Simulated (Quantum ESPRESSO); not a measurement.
# Near-edge structure at the N K edge of WN2 (R-3m), part 2 of 3

Aim: the near-edge shape at the N K edge of WN2 (R-3m), and what the core hole does to it.

Quantum ESPRESSO 7.5; X-ray absorption near-edge structure, plane-wave PAW PBE, one-electron final states by a Lanczos continued fraction.

So far. Step 2 (Ground state of the crystal): The mesh shows no gap, so the system is treated as a metal and the core electron is put at the Fermi level (neutral cell). Step 3 (Spectrum without a core hole, N atom 2): Main maxima below 24 eV (height): 1.2 eV (1.77), 3.8 eV (2.60), 5.1 eV (2.65), 5.8 eV (2.78), 13.6 eV (0.67) and 19.5 eV (0.63). A K edge sees empty p states on the absorber.

## (6) The atom with a core hole

Level of this step: all-electron atom with a core hole and its PAW potential, PBE, scalar-relativistic (Quantum ESPRESSO).

The final state has one core electron fewer, so a PAW data set is made for an atom with that hole.

File N.pbe-n-kjpaw-1sch.ld1.in:

```
&input
   title='N', zed=7., rel=1, iswitch=3, dft='PBE',
   config='1s1 2s2 2p4'
/
&inputp
   file_pseudopw='N.pbe-n-kjpaw-1sch.UPF', author='',
   lpaw=.true.,
   pseudotype=3,
   lloc=-1,
   rcloc=1.2,
   which_augfun='PSQ',
   rmatch_augfun_nc=.true.,
   nlcc=.true.,
   new_core_ps=.true.,
   rcore=0.7,
   tm=.true.,
   zval=6,
   lgipaw_reconstruction=.true., use_paw_as_gipaw=.true.
/
4
2S  1  0  2.00  0.00  1.00  1.30  0.0
2S  1  0  0.00  2.00  1.00  1.30  0.0
2P  2  1  4.00  0.00  0.90  1.35  0.0
2P  2  1  0.00  0.05  0.90  1.35  0.0
```

The run is started by

```
ld1.x < N.pbe-n-kjpaw-1sch.ld1.in > N.pbe-n-kjpaw-1sch.ld1.out
```

The log of the run:

```text
     [... banner and references ...]
PAW data will be used for GIPAW calculation
     --------------------------- All-electron run ----------------------------

     N
     scalar relativistic calculation

     atomic number is  7.00
     dft =PBE   lsd =0 sic =0 latt =0  beta=0.20 tr2=1.0E-14
     Exchange-correlation= PBE
                           (   1   4   3   4   0   0   0)
     mesh =1085 r(mesh) =  99.89202 a.u. xmin = -7.00 dx = 0.01250
     1 Ry =  13.60569312 eV, c = 137.03599908

     n l     nl                  e(Ry)          e(Ha)          e(eV)
     1 0     1S 1( 1.00)       -32.1720       -16.0860      -437.7227
     2 0     2S 1( 2.00)        -1.5515        -0.7757       -21.1088
     2 1     2P 1( 4.00)        -0.7016        -0.3508        -9.5456

     final scf error:  1.1E-15 reached in  22 iterations

     Etot =     -79.267264 Ry,     -39.633632 Ha,   -1078.486072 eV

     Ekin =      78.983621 Ry,      39.491811 Ha,    1074.626914 eV
     Encl =    -192.016326 Ry,     -96.008163 Ha,   -2612.515200 eV
     Eh   =      44.141757 Ry,      22.070878 Ha,     600.579199 eV
     Exc  =     -10.376317 Ry,      -5.188159 Ha,    -141.176986 eV

     normalization and overlap integrals

     s(1S/1S) =  1.000000  <r> =   0.2201  <r2> =    0.0652  r(max) =   0.1447
     s(1S/2S) = -0.000186
     s(2S/2S) =  1.000000  <r> =   1.2157  <r2> =    1.7986  r(max) =   0.9315
     s(2P/2P) =  1.000000  <r> =   1.2537  <r2> =    2.0826  r(max) =   0.8221

     ------------------------ End of All-electron run ------------------------

     --------------------- Generating PAW atomic setup --------------------

      Generating local potential from pseudized AE potential:
      Matching radius rcloc =   1.2000

[...]
(   1   4   3   4   0   0   0)
     mesh =1085 r(mesh) =  99.89202 a.u. xmin = -7.00 dx = 0.01250
     1 Ry =  13.60569312 eV, c = 137.03599908

     n l     nl                  e(Ry)          e(Ha)          e(eV)
[...]
final scf error:  1.1E-15 reached in  22 iterations

     Etot =     -79.267264 Ry,     -39.633632 Ha,   -1078.486072 eV

     Ekin =      78.983621 Ry,      39.491811 Ha,    1074.626914 eV
     Encl =    -192.016326 Ry,     -96.008163 Ha,   -2612.515200 eV
     Eh   =      44.141757 Ry,      22.070878 Ha,     600.579199 eV
     Exc  =     -10.376317 Ry,      -5.188159 Ha,    -141.176986 eV

     normalization and overlap integrals

     s(1S/1S) =  1.000000  <r> =   0.2201  <r2> =    0.0652  r(max) =   0.1447
     s(1S/2S) = -0.000186
     s(2S/2S) =  1.000000  <r> =   1.2157  <r2> =    1.7986  r(max) =   0.9315
     s(2P/2P) =  1.000000  <r> =   1.2537  <r2> =    2.0826  r(max) =   0.8221

     ------------------------ End of All-electron run ------------------------

     ---------------------- Testing the pseudopotential ----------------------

     N
     scalar relativistic calculation

     atomic number is  7.00   valence charge is  6.00
     dft = SLA  PW   PBX  PBC   lsd =0 sic =0 latt =0  beta=0.20 tr2=1.0E-14
     mesh =1085 r(mesh) =  99.89202 xmin = -7.00 dx = 0.01250

     n l     nl             e AE (Ry)        e PS (Ry)    De AE-PS (Ry)
     1 0     2S   1( 2.00)       -1.55147       -1.55148        0.00001
     2 1     2P   1( 4.00)       -0.70159       -0.70160        0.00001

     eps = 4.9E-17  iter =  4

     Etot =     -79.267264 Ry,     -39.633632 Ha,   -1078.486072 eV
     Etotps =   -34.539093 Ry,     -17.269546 Ha,    -469.928299 eV

     Ekin =      31.645173 Ry,      15.822587 Ha,     430.554515 eV
     Encl =     -82.680333 Ry,     -41.340167 Ha,   -1124.923239 eV
     Ehrt =      26.872380 Ry,      13.436190 Ha,     365.617354 eV
     Ecxc =     -10.376313 Ry,      -5.188156 Ha,    -141.176929 eV
     (Ecc =      -0.159581 Ry,      -0.079791 Ha,      -2.171215 eV)

     ---------------------- End of pseudopotential test ----------------------
```

It took 0.79 s on 1 MPI rank of Intel Xeon Platinum 8488C (Sapphire Rapids), shared host; peak memory 0.12 GiB.

Removing the core electron and adding it to the valence shell costs the free atom 403.3 eV.

## (7) Supercell with XCH, N atom 2

The holes are 5.8 Å apart. The excited electron is kept in the cell, where it fills the lowest empty states and screens the hole.

File scf.in:

```
&control
   calculation='scf', prefix='x', pseudo_dir='../pp', outdir='tmp', tprnfor=.true.
/
&system
   ibrav=0, nat=12, ntyp=3, nbnd=60
   ecutwfc=50, ecutrho=530
   occupations='smearing', smearing='mv', degauss=0.015
/
&electrons
   conv_thr=1.2e-07, electron_maxstep=120
   mixing_beta=0.5
/
ATOMIC_SPECIES
W 1.0 W.pbe-spn-kjpaw.UPF
N0 1.0 N.pbe-n-kjpaw-1sch.UPF
N 1.0 N.pbe-n-kjpaw.UPF
CELL_PARAMETERS angstrom
  5.78000000 0.00000000 0.00000000
  2.89000000 -5.00562683 0.00000000
  2.89000000 1.66854228 -5.46666667
ATOMIC_POSITIONS crystal
W    0.00000000 0.00000000 0.00000000
W    0.00000000 0.50000000 0.00000000
W    0.50000000 0.00000000 0.00000000
W    0.50000000 0.50000000 0.00000000
N0   0.64600000 0.17700000 0.53100000
N    0.64600000 0.67700000 0.53100000
N    0.14600000 0.17700000 0.53100000
N    0.14600000 0.67700000 0.53100000
N    0.35400000 0.82300000 0.46900000
N    0.35400000 0.32300000 0.46900000
N    0.85400000 0.82300000 0.46900000
N    0.85400000 0.32300000 0.46900000
K_POINTS automatic
6 6 6 0 0 0
```

The run is started by

```
OMP_NUM_THREADS=1 mpirun --oversubscribe --bind-to none -np 4 pw.x -nk 4 -in scf.in > scf.out
```

The log of the run:

```text
     [... banner and references ...]
[banner, memory and clock lines left out]
using ibrav=0 with symmetry is DISCOURAGED, use correct ibrav instead

     G-vector sticks info

     bravais-lattice index     =            0
     lattice parameter (alat)  =      10.9226  a.u.
     unit-cell volume          =    1067.3467 (a.u.)^3
     number of atoms/cell      =           12
     number of atomic types    =            3
     number of electrons       =        97.00
     number of Kohn-Sham states=           60
     kinetic-energy cutoff     =      50.0000  Ry
     charge density cutoff     =     530.0000  Ry
     scf convergence threshold =      1.2E-07
     mixing beta               =       0.5000
     number of iterations used =            8  plain     mixing
     Exchange-correlation= SLA  PW   PBX  PBC
                           (   1   4   3   4   0   0   0)

     celldm(1)=  10.922617  celldm(2)=   0.000000  celldm(3)=   0.000000
     celldm(4)=   0.000000  celldm(5)=   0.000000  celldm(6)=   0.000000

     crystal axes: (cart. coord. in units of alat)
               a(1) = (   1.000000   0.000000   0.000000 )
               a(2) = (   0.500000  -0.866025   0.000000 )
               a(3) = (   0.500000   0.288675  -0.945790 )

     reciprocal axes: (cart. coord. in units 2 pi/alat)
               b(1) = (  1.000000  0.577350  0.704878 )
               b(2) = (  0.000000 -1.154701 -0.352439 )
               b(3) = (  0.000000  0.000000 -1.057317 )

     ../pp/W.pbe-spn-kjpaw.UPF
     Pseudo is Projector augmented-wave + core cor, Zval = 14.0
     Shape of augmentation charge: PSQ
     Using radial grid of 1273 points,  6 beta functions with:
[...]
End of self-consistent calculation

          k = 0.0000 0.0000 0.0000 (  6365 PWs)   bands (ev):

   -62.7605 -62.7114 -62.6966 -62.6966 -27.2161 -27.1285 -27.1032 -27.1032
   -27.0688 -27.0688 -27.0525 -26.5100 -26.5060 -26.5060 -26.3306 -26.3306
    -8.6172  -6.0331  -5.3186  -5.3186  -3.1717  -2.6584  -2.6584   3.4107
     4.3545   4.3545   4.8208   5.4321   5.8350   6.1402   6.1402   6.3573
     6.3573   7.0082   7.9898   8.0993   8.0993   8.7926   9.3398   9.3398
     9.3839   9.5441   9.5441  10.7021  10.8997  10.8997  10.9211  11.5128
    11.5128  13.0324  13.0324  13.0411  13.1114  13.6284  13.6284  13.6617
    13.6617  13.6690  14.1066  14.1066

     [... bands of 31 further k-points ...]

     the Fermi energy is    11.7841 ev

!    total energy              =   -3271.08011675 Ry
     total all-electron energy =   -129987.365290 Ry
     estimated scf accuracy    <       0.00000002 Ry
     smearing contrib. (-TS)   =      -0.00081323 Ry
     internal energy E=F+TS    =   -3271.07930351 Ry

     The total energy is F=E-TS. E is the sum of the following terms:
     one-electron contribution =    -142.04306209 Ry
     hartree contribution      =     120.89583801 Ry
     xc contribution           =    -204.10688297 Ry
     ewald contribution        =    -563.93024970 Ry
     one-center paw contrib.   =   -2481.89494676 Ry

     convergence has been achieved in  19 iterations

     Forces acting on atoms (cartesian axes, Ry/au):

     atom    1 type  1   force =     0.00000000    0.00000000    0.01210247
     atom    2 type  1   force =    -0.00416905   -0.00240700   -0.00618053
     atom    3 type  1   force =    -0.00000000    0.00481401   -0.00618053
[...]
atom   11 type  3   force =    -0.00000000    0.06232097    0.01834587
     atom   12 type  3   force =     0.05397154   -0.03116048    0.01834587

     Total force =     0.122019     Total SCF correction =     0.000324

     XML data file, charge density, pseudopotentials, collected wavefunctions
```

Wall time 2.2 min (4 MPI ranks); peak memory 0.43 GiB; 9 min of CPU time.

Energy with the hole: -1768568.202 eV, cores included.

## (8) Spectrum with XCH, N atom 2

The Lanczos recursion gives the spectrum without computing empty bands; each polarisation needs a run of its own on the full k mesh. xe0 is set between filled and empty states, and states below it are cut, here at the Fermi level, which holds the excited electron. The file of filecore holds the core orbital, taken from the hole-free data set.

File xspectra.in:

```
&input_xspectra
   calculation='xanes_dipole', edge='K'
   prefix='x', outdir='tmp', xiabs=2, xe0=11.7841
   xonly_plot=.false., x_save_file='xanes.sav'
   xniter=3000, xcheck_conv=20, xerror=0.005
   xcoordcrys=.false., xepsilon(1)=1, xepsilon(2)=0, xepsilon(3)=0
/
&plot
   xnepoint=413, xemin=-10, xemax=45, terminator=.true., cut_occ_states=.true.
   xgamma=0.4
/
&pseudos
   filecore='../N.wfc'
/
&cut_occ
   cut_desmooth=0.1, cut_stepl=0.05, cut_stepu=0.05, cut_ierror=1e-5
/
7 7 7 0 0 0
```

xspectra_1.in, as its differences from xspectra.in of step 8:

```diff
@@ -5,3 +5,3 @@
    xniter=3000, xcheck_conv=20, xerror=0.005
-   xcoordcrys=.false., xepsilon(1)=1, xepsilon(2)=0, xepsilon(3)=0
+   xcoordcrys=.false., xepsilon(1)=0, xepsilon(2)=0, xepsilon(3)=1
 /
```

The run is started by

```
OMP_NUM_THREADS=1 mpirun --oversubscribe --bind-to none -np 4 xspectra.x -nk 4 -in xspectra.in > xspectra.out
```

The log of the run:

```text
     [... banner and references ...]
Reading input_file

     calculation: xanes_dipole

     xepsilon  [cartesian coordinates]:   1.000000   0.000000   0.000000

     xonly_plot: FALSE
        => complete calculation: Lanczos + spectrum plot

     filecore (core-wavefunction file): ../N.wfc

     main plot parameters:
        cut_occ_states: TRUE
        gamma_mode:  constant
        -> using xgamma [eV]:  0.40
        xemin [eV]: -10.00
        xemax [eV]:  45.00
        xnepoint:  413
        xe0 [eV]:  11.784100 (energy zero read in input file)

     WARNING: variable ef_r is obsolete

                      Reading SCF save directory: x.save

     tmp/x.save/

     Exchange-correlation= PBE
                           (   1   4   3   4   0   0   0)

     G-vector sticks info

                           Getting the Fermi energy

     From SCF save directory:
        ehomo [eV]:   12.1467 (highest occupied level)
        elumo [eV]:   12.1650 (lowest occupied level)
        ef    [eV]:   12.1467

     -> ef (in eV) will be written in x_save_file

                           Energy zero of the spectrum

     -> ef will NOT be used as energy zero of the spectrum
       (because xe0 read in input file)

     G-vector sticks info

     bravais-lattice index     =            0
     lattice parameter (alat)  =      10.9226  a.u.
     unit-cell volume          =    1067.3467 (a.u.)^3
     number of atoms/cell      =           12
     number of atomic types    =            3
     number of electrons       =        97.00
     number of Kohn-Sham states=           60
     kinetic-energy cutoff     =      50.0000  Ry
     charge density cutoff     =     530.0000  Ry
     Exchange-correlation= PBE
                           (   1   4   3   4   0   0   0)

     celldm(1)=  10.922617  celldm(2)=   0.000000  celldm(3)=   0.000000
     celldm(4)=   0.000000  celldm(5)=   0.000000  celldm(6)=   0.000000

     crystal axes: (cart. coord. in units of alat)
               a(1) = (   1.000000   0.000000   0.000000 )
               a(2) = (   0.500000  -0.866025   0.000000 )
               a(3) = (   0.500000   0.288675  -0.945790 )

     reciprocal axes: (cart. coord. in units 2 pi/alat)
               b(1) = (  1.000000  0.577350  0.704878 )
               b(2) = (  0.000000 -1.154701 -0.352439 )
               b(3) = (  0.000000  0.000000 -1.057317 )

     ../pp/W.pbe-spn-kjpaw.UPF
     Pseudo is Projector augmented-wave + core cor, Zval = 14.0
     Shape of augmentation charge: PSQ
     Using radial grid of 1273 points,  6 beta functions with:
                l(1) =   0
                l(2) =   0
                l(3) =   1
                l(4) =   1
                l(5) =   2
[...]
Q(r) pseudized with 0 coefficients

     ../pp/N.pbe-n-kjpaw-1sch.UPF
     Pseudo is Projector augmented-wave + core cor, Zval =  6.0
     Shape of augmentation charge: PSQ
     Using radial grid of 1085 points,  4 beta functions with:
[...]
Q(r) pseudized with 0 coefficients

     ../pp/N.pbe-n-kjpaw.UPF
     Pseudo is Projector augmented-wave + core cor, Zval =  5.0
     Shape of augmentation charge: PSQ
     Using radial grid of 1085 points,  4 beta functions with:
[...]
l(2) =   0
                l(3) =   1
                l(4) =   1
     Q(r) pseudized with 0 coefficients

     atomic species   valence    mass     pseudopotential
     W                14.00     1.00000     W ( 1.00)
     N0                6.00     1.00000     N ( 1.00)
     N                 5.00     1.00000     N ( 1.00)

      6 Sym. Ops. (no inversion) found

   Cartesian axes

     site n.     atom                  positions (alat units)
         1        W      tau(   1) = (   0.0000000   0.0000000   0.0000000  )
         2        W      tau(   2) = (   0.2500000  -0.4330127   0.0000000  )
         3        W      tau(   3) = (   0.5000000   0.0000000   0.0000000  )
         4        W      tau(   4) = (   0.7500000  -0.4330127   0.0000000  )
[...]
9        N      tau(   9) = (   1.0000000  -0.5773503  -0.4435755  )
        10        N      tau(  10) = (   0.7500000  -0.1443376  -0.4435755  )
        11        N      tau(  11) = (   1.5000000  -0.5773503  -0.4435755  )
        12        N      tau(  12) = (   1.2500000  -0.1443376  -0.4435755  )

     number of k points=   343  Marzari-Vanderbilt smearing, width (Ry)=  0.0150

     Number of k-points >= 100: set verbosity='high' to print them.

     Dense  grid:   219903 G-vectors     FFT dimensions: (  81,  81,  90)

     Smooth grid:    51011 G-vectors     FFT dimensions: (  50,  50,  60)

     The potential is recalculated from file :
     tmp/x.save/charge-density

     Starting wfcs are   84 atomic wfcs
     Checking if some PAW data can be deallocated...

               Reading core wavefunction file for the absorbing atom

     ../N.wfc successfully read

                              Attributing the PAW radii
                     for the absorbing atom [units: Bohr radius]

        PAW proj 1: r_paw(l= 0)= 1.95  (1.5*r_cut)
        PAW proj 2: r_paw(l= 0)= 1.95  (1.5*r_cut)
        PAW proj 3: r_paw(l= 1)= 2.03  (1.5*r_cut)
        PAW proj 4: r_paw(l= 1)= 2.03  (1.5*r_cut)

        NB: The calculation will not necessary use all these r_paw values.
            - For a edge in the electric-dipole approximation,
              only the r_paw(l=1) values are used.
            - For a K edge in the electric-quadrupole approximation,
              only the r_paw(l=2) values are used.

            - For a L2 or L3 edge in the electric-quadrupole approximation,

              all projectors (s, p and d) are used.

                          Starting XANES calculation
                     in the electric dipole approximation

     Method of calculation based on the Lanczos recursion algorithm
        - STEP 1: Construction of a kpoint-dependent Lanczos basis,
          in which the Hamiltonian is tridiagonal (each 'iter'
          corresponds to the calculation of one more Lanczos vector)
        - STEP 2: Calculation of the cross-section as a continued fraction
          averaged over the k-points.

     ... Begin STEP 1 ...

        Radial transition matrix element(s) used in the calculation of the
        initial vector of the Lanczos basis (|tilde{phi}_abs> normalized)
        | For PAW proj. (l=1) #1: radial matrix element =   0.182641944
        | For PAW proj. (l=1) #2: radial matrix element =   0.220604813

NB: the    86 k-point are not all listed below because npool=  4
        |-------------------------------------------------------------
        ! k-point #     1:  ( 0.0000,  0.0000,  0.0000),  0.0058,   1
        |-------------------------------------------------------------
 okvan= T
        |   Norm of the initial Lanczos vector: 0.14628253E+00
        |   Estimated error at iter     20:   1.00717963
        |   Estimated error at iter     40:   0.64560978
        |   Estimated error at iter     60:   0.36471077
        |   Estimated error at iter     80:   0.42609918
        |   Estimated error at iter    100:   0.13651972
[...]
!   => CONVERGED at iter    280 with error=  0.00344175
        |-------------------------------------------------------------
        ! k-point #     2:  ( 0.0000,  0.0000, -0.1510),  0.0058,   1
        |-------------------------------------------------------------
 okvan= T
        |   Norm of the initial Lanczos vector: 0.14628802E+00
[...]
!   => CONVERGED at iter    320 with error=  0.00359515
        |-------------------------------------------------------------
     [... 83 further k-points ...]
        ! k-point #    86:  ( 0.1429, -0.7423, -0.3021),  0.0058,   1
        |-------------------------------------------------------------
 okvan= T
        |   Norm of the initial Lanczos vector: 0.14628598E+00
[...]
|   Estimated error at iter    500:   0.00986901
        |   Estimated error at iter    520:   0.01018464
        |   Estimated error at iter    540:   0.00606560
        !   => CONVERGED at iter    560 with error=  0.00391502

     Results of STEP 1 successfully written in x_save_file
     x_save_file name:
     ->  xanes.sav
     x_save_file version:  2

     ... End STEP 1 ...

     ... Begin STEP 2 ...

     The spectrum is calculated using the following parameters:
        xe0 [eV]:   11.7841
        the occupied states are elimintate from the spectrum
        xemin [eV]: -10.00
        xemax [eV]:  45.00
        xnepoint:  413
        constant broadening parameter [eV]:    0.400
        Core level energy [eV]:  -409.9
         (from electron binding energy of neutral atoms in X-ray data booklet)

     Cross-section successfully written in xanes.dat

     ... End STEP 2 ...

                                END JOB XSpectra
```

Wall time 8.6 min (4 MPI ranks); peak memory 0.3 GiB.

The N K spectrum, N atom 2, excited-electron core hole (neutral cell) (energy from the energy zero of the input (xe0, at the border of filled and empty states); intensity scaled to a mean of 1 over the first 20 eV; the points at xe0, where the cut of filled states can leave a spike, are interpolated; polarised curves are means over the symmetry-equivalent atoms):

```tsv
E (eV)	isotropic	ε ⊥ c	ε ∥ c
-2.0	0.14	0.16	0.10
-0.5	0.55	0.57	0.53
1.0	2.46	2.65	2.08
2.5	3.98	5.52	0.91
4.0	2.20	3.00	0.58
5.5	1.23	1.62	0.47
7.0	0.40	0.41	0.38
8.5	0.36	0.29	0.51
10.0	0.27	0.23	0.34
11.5	0.26	0.27	0.22
13.0	0.63	0.76	0.38
14.5	0.50	0.51	0.48
16.0	0.32	0.23	0.50
17.5	0.43	0.17	0.94
19.0	0.56	0.32	1.04
20.5	0.36	0.28	0.50
22.0	0.44	0.24	0.84
23.5	0.41	0.34	0.54
25.0	0.34	0.24	0.54
26.5	0.35	0.29	0.45
28.0	0.46	0.48	0.41
29.5	0.58	0.63	0.49
31.0	0.50	0.56	0.37
```

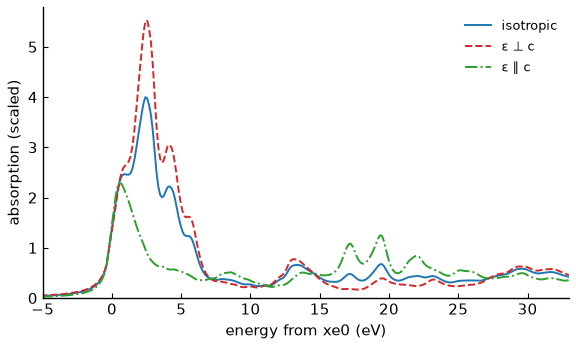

The N K edge, N atom 2, excited-electron core hole (neutral cell): main maxima at 2.4, 4.2 and 19.4 eV.

Main maxima below 24 eV (height): 2.4 eV (4.00), 4.2 eV (2.22), 13.4 eV (0.66), 17.2 eV (0.48), 19.4 eV (0.67) and 22.0 eV (0.44). 

The total-energy difference is 405.70 eV. One term is added: -7.82 eV, since the hole is spin-paired here and a spin-polarised one costs that much less in the free atom (computed apart). The photon energy is then 397.88 eV. The functional leaves an error of a few eV in such absolute values.

(Part 2 of 3 ends here.)

[Banner, clock and machine lines of the logs are left out without a mark of their own.]

[Logs are printed without paths, hosts, clocks, repeated set-up lines and the standing remarks that a program may print on its own settings, such as how far it seeks lower states.]

[Hosts, paths, dates, database ids (printed as entryN), source tags and the programs' standing remarks are cut or masked in the printed files.]

[Lists of maxima count a maximum above −3 eV only where it reaches 4 % of the highest in the window and stands out from its surroundings by 2 % of it (1.5 % where it reaches 55 %); shoulders and weaker maxima are passed over, and of the rest the first, up to two pre-edge ones and the few strongest are named.]
